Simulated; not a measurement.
# AlH₅O₂Si: one molecule under many settings

Aim: run AlH₅O₂Si under a spread of inputs, and see what each costs and gives.

Computed with an electronic-structure code, Gaussian basis. Level: the settings change from run to run.

### 1 The geometry

The geometry comes from an earlier relaxation with PBE0-D4 in a triple-zeta def2 set; it is a stationary point, not always the lowest conformer.

SMILES `O[SiH2][O][AlH2]`, 9 atoms, charge 0, spin multiplicity 1.

Atoms are counted from 1 here; the program's logs count them from 0.

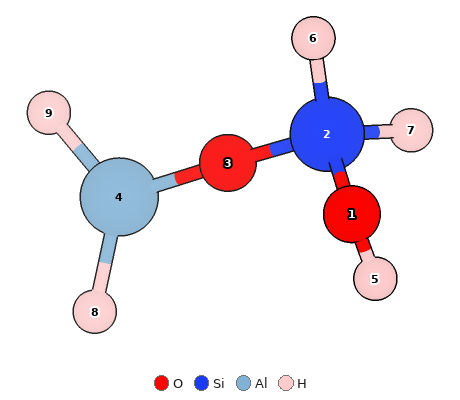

The geometry (oxygen red, silicon blue, aluminium light blue, hydrogen pink); atoms are numbered from 1 in the order of the file.

Coordinates:

```
O    -0.79507    1.82942   -0.89822
Si    0.17303    1.19668    0.26691
O     0.25079   -0.41887    0.19771
Al    0.32572   -2.08051   -0.06064
H    -1.74084    1.70576   -0.81091
H     1.50605    1.78281    0.00504
H    -0.33731    1.56490    1.61425
H    -0.95949   -2.79572   -0.63678
H     1.66560   -2.83058    0.30545
```

### 2 BLYP/6-31++G**

This run has coordinates scaled by 0.96, D4 dispersion.

File in.yaml:

```yaml
crystal:
  periodic: [false, false, false]
  atoms:
    - {symbol: O, position_ang: [-0.763264, 1.756243, -0.862288]}
    - {symbol: Si, position_ang: [0.166114, 1.148816, 0.256233]}
    - {symbol: O, position_ang: [0.240756, -0.402113, 0.189803]}
    - {symbol: Al, position_ang: [0.312691, -1.997286, -0.058213]}
    - {symbol: H, position_ang: [-1.671205, 1.637526, -0.778476]}
    - {symbol: H, position_ang: [1.445813, 1.711498, 0.004835]}
    - {symbol: H, position_ang: [-0.323814, 1.502309, 1.549678]}
    - {symbol: H, position_ang: [-0.921110, -2.683894, -0.611311]}
    - {symbol: H, position_ang: [1.598980, -2.717354, 0.293229]}
basis:
  gaussian: {orbitals: "6-31++G**"}
hamiltonian: {xc: {name: BLYP}, dispersion: d4}
output: {forces: true}
```

Started as:

```console
dft run in.yaml --threads 2 --pin off --events-out ev --progress --plain --max-ram 4352MiB
```

The log of the run, cut to the lines that bear on the results:

```text
Functional definition: BLYP
  name "BLYP"
  cite "Becke, Phys. Rev. A 38, 3098 (1988) doi:10.1103/PhysRevA.38.3098"
  cite "Lee, Yang & Parr, Phys. Rev. B 37, 785 (1988) doi:10.1103/PhysRevB.37.785"
[...]
1084 factors; their error is unknown
[...]
mean field -18651.06338195 eV, -685.4139371417 hartree, gradient 3.5e-5 eV, S^2 0.000000; 0 other end points of the search recorded, 0 dependent functions left out
[...]
reference -18651.06383014 eV, -685.4139536126 hartree; 24, 24 occupied and 90, 90 virtual orbitals, 1084 factors
Total energy: -18651.43331984 eV, -685.4275321086 hartree
Atom 0 at    -0.763264     1.756243    -0.862288 Å, force     0.601810     1.823429    -2.840825 eV/Å
Atom 1 at     0.166114     1.148816     0.256233 Å, force     1.487463     1.945902     1.868675 eV/Å
Atom 2 at     0.240756    -0.402113     0.189803 Å, force     0.058563    -0.761048     0.332614 eV/Å
Atom 3 at     0.312691    -1.997286    -0.058213 Å, force     0.135335    -2.640166    -0.362438 eV/Å
Atom 4 at    -1.671205     1.637526    -0.778476 Å, force    -3.165446    -0.263368     0.050533 eV/Å
Atom 5 at     1.445813     1.711498     0.004835 Å, force     1.316920     0.585396    -0.200753 eV/Å
Atom 6 at    -0.323814     1.502309     1.549678 Å, force    -0.474553     0.368784     1.309734 eV/Å
Atom 7 at    -0.921110    -2.683894    -0.611311 Å, force    -0.900010    -0.513564    -0.409383 eV/Å
Atom 8 at     1.598980    -2.717354     0.293229 Å, force     0.939918    -0.545365     0.251842 eV/Å
Dipole moment:    -0.243032    -0.172390     0.092852 e Å
```

Wall time 2.6 s (2 threads of Arm Neoverse V1, shared host).

Largest force 3.429 eV/Å, dipole 1.50 D.

### 3 wB97X-V/def2-mTZVPP

This run has charge -1, multiplicity 2, atoms shaken by 0.15 Å, a grid of angular degree 23, finite nuclei, high accuracy.

File in.yaml:

```yaml
crystal:
  periodic: [false, false, false]
  atoms:
    - {symbol: O, position_ang: [-0.688323, 1.898211, -0.896766]}
    - {symbol: Si, position_ang: [0.023546, 1.111998, 0.471988]}
    - {symbol: O, position_ang: [0.012045, -0.298532, 0.218766]}
    - {symbol: Al, position_ang: [0.482084, -1.966821, 0.088047]}
    - {symbol: H, position_ang: [-1.642755, 1.662263, -0.762402]}
    - {symbol: H, position_ang: [1.148296, 1.566452, 0.107743]}
    - {symbol: H, position_ang: [-0.166341, 1.721190, 1.521703]}
    - {symbol: H, position_ang: [-0.802854, -2.670596, -0.629186]}
    - {symbol: H, position_ang: [1.516623, -2.932057, 0.272855]}
basis:
  gaussian: {orbitals: def2-mTZVPP, final_grid: {core_spheres: 8, valence_spheres: 7, degree: 23}, nuclear_model: gaussian}
total_charge: -1
magnetization: {spin_polarized: true, initial_magnetization: 1}
hamiltonian: {xc: {name: wB97X-V}}
accuracy: high
output: {forces: true}
```

Same command.

The log of the run, cut to the lines that bear on the results:

```text
Functional definition: wB97X-V
  name "wB97X-V"
  cite "Mardirossian & Head-Gordon, Phys. Chem. Chem. Phys. 16, 9904 (2014) doi:10.1039/C3CP54374A"
  cite "Becke, J. Chem. Phys. 107, 8554 (1997) doi:10.1063/1.475007"
  cite "Vydrov & Van Voorhis, J. Chem. Phys. 133, 244103 (2010) doi:10.1063/1.3521275"
[...]
      + integral(e_c_pw_opposite_spin*poly(b97_u_opposite, cos0, cos1)) + vv10(b, c)
2454 factors; integrals over basis functions are off by at most 3.7e-9 eV
443 factors; integrals over basis functions are off by at most 2.3e-9 eV
[...]
mean field -18647.63649781 eV, -685.2880014725 hartree, gradient 7.2e-8 eV, S^2 0.753257; 2 other end points of the search recorded, 0 dependent functions left out
[...]
reference -18647.63649777 eV, -685.2880014710 hartree; 25, 24 occupied and 97, 98 virtual orbitals, 2454 factors
Total energy: -18647.63649777 eV, -685.2880014710 hartree
Atom 0 at    -0.688323     1.898211    -0.896766 Å, force    -2.490150    -0.477757     1.630811 eV/Å
Atom 1 at     0.023546     1.111998     0.471988 Å, force    -1.488949     4.436563    -6.619383 eV/Å
Atom 2 at     0.012045    -0.298532     0.218766 Å, force    -0.395064    -9.263498    -0.347657 eV/Å
Atom 3 at     0.482084    -1.966821     0.088047 Å, force    -3.662898    -0.150172    -0.524741 eV/Å
Atom 4 at    -1.642755     1.662263    -0.762402 Å, force     0.859846     0.579004    -0.918966 eV/Å
Atom 5 at     1.148296     1.566452     0.107743 Å, force     6.639545     2.505606    -1.213538 eV/Å
Atom 6 at    -0.166341     1.721190     1.521703 Å, force    -2.497804     3.519829     7.579822 eV/Å
Atom 7 at    -0.802854    -2.670596    -0.629186 Å, force     0.124034     0.105135    -0.064468 eV/Å
Atom 8 at     1.516623    -2.932057     0.272855 Å, force     2.911441    -1.254710     0.478119 eV/Å
Dipole moment:    -0.263607     1.367550     0.342843 e Å
```

Run time: 63 s. Hardware: 2 threads of Arm Neoverse V1, shared host; peak memory 0.71 GiB.

Largest force 9.278 eV/Å, ⟨S²⟩ 0.753.

### 4 rPW86-PBE/6-31G

This run has D3(BJ) with three-body dispersion, relativity set to none, high accuracy.

File in.yaml:

```yaml
crystal:
  periodic: [false, false, false]
  atoms:
    - {symbol: O, position_ang: [-0.795067, 1.829420, -0.898217]}
    - {symbol: Si, position_ang: [0.173035, 1.196684, 0.266909]}
    - {symbol: O, position_ang: [0.250787, -0.418868, 0.197712]}
    - {symbol: Al, position_ang: [0.325719, -2.080506, -0.060638]}
    - {symbol: H, position_ang: [-1.740838, 1.705756, -0.810913]}
    - {symbol: H, position_ang: [1.506055, 1.782810, 0.005036]}
    - {symbol: H, position_ang: [-0.337306, 1.564905, 1.614248]}
    - {symbol: H, position_ang: [-0.959489, -2.795723, -0.636782]}
    - {symbol: H, position_ang: [1.665604, -2.830577, 0.305447]}
basis:
  gaussian: {orbitals: 6-31G}
hamiltonian: {xc: {name: rPW86-PBE}, dispersion: d3bjatm, pseudopotentials: {relativity: none}}
accuracy: high
output: {forces: true}
```

The command is unchanged.

The log of the run, cut to the lines that bear on the results:

```text
Functional definition: rPW86-PBE
  name "rPW86-PBE"
  cite "Murray, Lee & Langreth, J. Chem. Theory Comput. 5, 2754 (2009) doi:10.1021/ct900365q"
  cite "Perdew, Burke & Ernzerhof, Phys. Rev. Lett. 77, 3865 (1996) doi:10.1103/PhysRevLett.77.3865"
  parent pbe
[...]
1293 factors; integrals over basis functions are off by at most 4.0e-9 eV
[...]
mean field -18671.83361321 eV, -686.1772290622 hartree, gradient 6.5e-8 eV, S^2 0.000000; 0 other end points of the search recorded, 0 dependent functions left out
[...]
reference -18671.83362914 eV, -686.1772296474 hartree; 24, 24 occupied and 30, 30 virtual orbitals, 1293 factors
Total energy: -18671.98709313 eV, -686.1828693449 hartree
Atom 0 at    -0.795067     1.829420    -0.898217 Å, force    -0.955843     1.171589    -1.952549 eV/Å
Atom 1 at     0.173035     1.196684     0.266909 Å, force     1.819263     1.478767     1.911870 eV/Å
Atom 2 at     0.250787    -0.418868     0.197712 Å, force     0.084829    -1.675172     0.092585 eV/Å
Atom 3 at     0.325719    -2.080506    -0.060638 Å, force     0.051962    -0.980421    -0.131562 eV/Å
Atom 4 at    -1.740838     1.705756    -0.810913 Å, force    -1.222294     0.070607    -0.299783 eV/Å
Atom 5 at     1.506055     1.782810     0.005036 Å, force     0.379962     0.189709    -0.087711 eV/Å
Atom 6 at    -0.337306     1.564905     1.614248 Å, force    -0.168475     0.102765     0.518434 eV/Å
Atom 7 at    -0.959489    -2.795723    -0.636782 Å, force    -0.297286    -0.173794    -0.140622 eV/Å
Atom 8 at     1.665604    -2.830577     0.305447 Å, force     0.307882    -0.184050     0.089338 eV/Å
Dipole moment:    -0.243222    -0.173911     0.181221 e Å
```

It took 8.5 s on 2 threads of Arm Neoverse V1, shared host.

Largest force 3.025 eV/Å, dipole 1.68 D.

### 5 SPW92/pcseg-2

Changes to in.yaml since step 4:

```diff
@@ -13,5 +13,4 @@
 basis:
-  gaussian: {orbitals: 6-31G}
-hamiltonian: {xc: {name: rPW86-PBE}, dispersion: d3bjatm, pseudopotentials: {relativity: none}}
-accuracy: high
+  gaussian: {orbitals: pcseg-2}
+hamiltonian: {xc: {name: SPW92}}
 output: {forces: true}
```

The command is unchanged.

The log of the run, cut to the lines that bear on the results:

```text
Functional definition: SPW92
  name "SPW92"
  cite "Dirac, Proc. Camb. Phil. Soc. 26, 376 (1930) doi:10.1017/S0305004100016108"
  cite "Slater, Phys. Rev. 81, 385 (1951) doi:10.1103/PhysRev.81.385"
  cite "Perdew & Wang, Phys. Rev. B 45, 13244 (1992) doi:10.1103/PhysRevB.45.13244"
[...]
1086 factors; their error is unknown
[...]
mean field -18565.94680793 eV, -682.2859607409 hartree, gradient 6.5e-5 eV, S^2 0.000000; 0 other end points of the search recorded, 0 dependent functions left out
[...]
reference -18565.94686443 eV, -682.2859628172 hartree; 24, 24 occupied and 174, 174 virtual orbitals, 1086 factors
Total energy: -18565.94686443 eV, -682.2859628172 hartree
Atom 0 at    -0.795067     1.829420    -0.898217 Å, force     0.624142    -0.001726     0.058147 eV/Å
Atom 1 at     0.173035     1.196684     0.266909 Å, force    -0.115902    -0.022866    -0.166933 eV/Å
Atom 2 at     0.250787    -0.418868     0.197712 Å, force    -0.006463    -0.074316    -0.021890 eV/Å
Atom 3 at     0.325719    -2.080506    -0.060638 Å, force    -0.003119     0.125985     0.025269 eV/Å
Atom 4 at    -1.740838     1.705756    -0.810913 Å, force    -0.569733    -0.053528     0.021223 eV/Å
Atom 5 at     1.506055     1.782810     0.005036 Å, force     0.142555     0.056961    -0.058867 eV/Å
Atom 6 at    -0.337306     1.564905     1.614248 Å, force    -0.071916     0.010986     0.148374 eV/Å
Atom 7 at    -0.959489    -2.795723    -0.636782 Å, force    -0.090143    -0.019717    -0.036553 eV/Å
Atom 8 at     1.665604    -2.830577     0.305447 Å, force     0.090579    -0.021779     0.031229 eV/Å
Dipole moment:    -0.223648    -0.187263     0.095670 e Å
```

Wall time 1.9 s (2 threads of Arm Neoverse V1, shared host).

Largest force 0.627 eV/Å, dipole 1.47 D.

(Part 1 of 2 ends here.)
